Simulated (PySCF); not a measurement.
# M06-L/def2-TZVPPD run of SiO (SMILES O=[Si])

What is the vertical singlet–triplet gap of SiO at M06-L/def2-TZVPPD? Input form: a Python script.

The calculation is run with PySCF 2.14.0.

5 further runs of the same task are left out: 5 set aside as unsound or not needed.

**Experimental background.**

The adiabatic ionisation energy of gaseous SiO is estimated as $11.59 \pm 0.01$ eV from 1+1 REMPI of a laser-ablated plume in a Paul trap, allowing for a lowering of the threshold by the trap field of at most about 17 meV [1]. An earlier photoelectron value, quoted in the same work, is $11.61 \pm 0.01$ eV [1]. The two agree within their uncertainties, though the photoelectron value is reported to disagree with an earlier fit to a Rydberg series [1].

The $A\,^1\Pi \leftarrow X\,^1\Sigma^+$ absorption of SiO in solid neon is a vibrational progression that starts at about 235 nm at 6 K [2] and extends to shorter wavelengths. A very weak progression from laser-vaporised $\mathrm{Mg_2SiO_4}$, also in neon, originates at 234 nm at 6.3 K [3]. In the gas, REMPI places the (5,0) band at 213.977 nm and the (6,0) band at 210.47 nm [1]. These are origins and single vibronic bands, not vertical excitation energies.

The Si–O stretching fundamental in solid neon lies at 1228 $\mathrm{cm^{-1}}$ at 6.3 K [3]; a second study, at 6.5 K, finds 1228.5 $\mathrm{cm^{-1}}$ in one experiment and 1228.0 $\mathrm{cm^{-1}}$ in the others [4]. Anharmonicity puts the harmonic wavenumber of the free molecule roughly 12 $\mathrm{cm^{-1}}$ above its fundamental.

Sources

[1] "IP determination and 1+1 REMPI spectrum of SiO at 210-220 nm with implications for SiO$^{+}$ ion trap loading" (2017, arXiv:1710.08905)
[2] "Formation of silicon oxide grains at low temperature" (2013, arXiv:1312.5517)
[3] "Cold condensation of dust in the ISM" (2015, arXiv:1502.00388)
[4] "Separate silicate and carbonaceous solids formed from mixed atomic and molecular species diffusing in neon ice" (2020, arXiv:2002.10728)

The runs below aren't set against these values.

### 1 The structure to begin with

The species is SiO (2 atoms), meant as a singlet with charge 0. SMILES: `O=[Si]`. Geometry: relaxed at PBE0-D4/def2-TZVP.

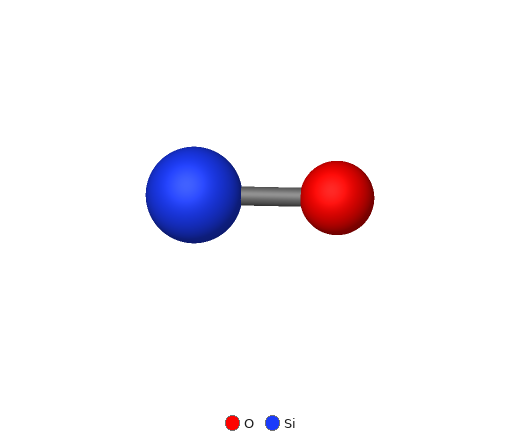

Viewed from a chosen angle; oxygen red, silicon blue.

### 2 A single-point energy at M06-L/def2-TZVPPD

The input, calc.py:

```python
from pyscf import gto, dft

mol = gto.M(
    atom=[
    ('O', (-0.640700, 0.231500, -0.324000)),
    ('Si', (0.640700, -0.231500, 0.324000)),
],
    charge=0,
    max_memory=1860,
    basis='def2-tzvppd',
    spin=0,
    verbose=3,
)

mf = dft.RKS(mol, xc='m06-l')
mf.grids.level = 5
mf.conv_tol = 1e-10
mf.kernel()
if not mf.converged:
    mf = mf.newton().run(mf.mo_coeff, mf.mo_occ)

etot = mf.e_tot
print('E = %.10f Eh' % etot)
```

Command:

```
$ OMP_NUM_THREADS=1 python calc.py
```

Log:

```text
converged SCF energy = -364.741905210053
E = -364.7419052101 Eh
```

It took 12 s on 1 thread of Arm Neoverse V1, shared host; peak memory 0.45 GiB.

### 3 The triplet

The input, calc.py:

```python
from pyscf import gto, dft

system = gto.M(
    atom='''
O       -0.640700       0.231500      -0.324000
Si       0.640700      -0.231500       0.324000
''',
    spin=2,
    basis='def2-tzvppd',
    charge=0,
    verbose=3,
    max_memory=1860,
)

myscf = dft.UKS(system)
myscf.xc = 'm06-l'
myscf.grids.level = 5
myscf.conv_tol = 1e-10
myscf.kernel()
if not myscf.converged:
    myscf = myscf.newton().run(myscf.mo_coeff, myscf.mo_occ)

e_tot = myscf.e_tot
print('E(%s) = %.9f' % ('M06-L', e_tot))
```

Command:

```
$ OMP_NUM_THREADS=1 python calc.py
```

Log:

```text
WARN: HOMO -0.101010118578629 >= LUMO -0.310747120031316

WARN: HOMO -0.0128745424147991 >= LUMO -0.0950850130406167

WARN: HOMO -0.152320242552024 >= LUMO -0.29671875724744

WARN: HOMO -0.144383347435687 >= LUMO -0.249871188551354

WARN: HOMO -0.141982599451517 >= LUMO -0.24859583999039

WARN: HOMO -0.141661044052025 >= LUMO -0.252657013783235

WARN: HOMO -0.142563075361178 >= LUMO -0.253334958221444

WARN: HOMO -0.141923667957294 >= LUMO -0.252202337656527

WARN: HOMO -0.142249234486239 >= LUMO -0.252284358625346

WARN: HOMO -0.142275836540351 >= LUMO -0.252185216754285

WARN: HOMO -0.142278502353451 >= LUMO -0.252174000140705

WARN: HOMO -0.142276051808006 >= LUMO -0.252173991912706

WARN: HOMO -0.142275732686168 >= LUMO -0.252174462694882

WARN: HOMO -0.142274849252665 >= LUMO -0.252174147348548

WARN: HOMO -0.14227497739019 >= LUMO -0.252174513004846

converged SCF energy = -364.593119304116  <S^2> = 2.0079478  2S+1 = 3.0052939
E(M06-L) = -364.593119304
```

Wall time 28 s (1 thread of Arm Neoverse V1, shared host); peak memory 0.46 GiB.

### 4 What came out

Level: M06-L/def2-TZVPPD.

| quantity | value |
| --- | --- |
| singlet: total energy | -364.74191 Eh |
| singlet: dipole moment | 2.94 D |
| singlet: HOMO energy | -7.56 eV |
| singlet: LUMO energy | -2.50 eV |
| singlet: HOMO–LUMO gap | 5.06 eV |
| triplet: total energy | -364.59312 Eh |
| triplet: dipole moment | 2.28 D |
| triplet: HOMO energy (highest over α and β) | -3.87 eV |
| triplet: ⟨S²⟩ | 2.008 |
| vertical energy of the triplet above the singlet | 4.049 eV |

What this shows: At this shape the triplet lies 4.05 eV (93 kcal/mol) above the singlet.
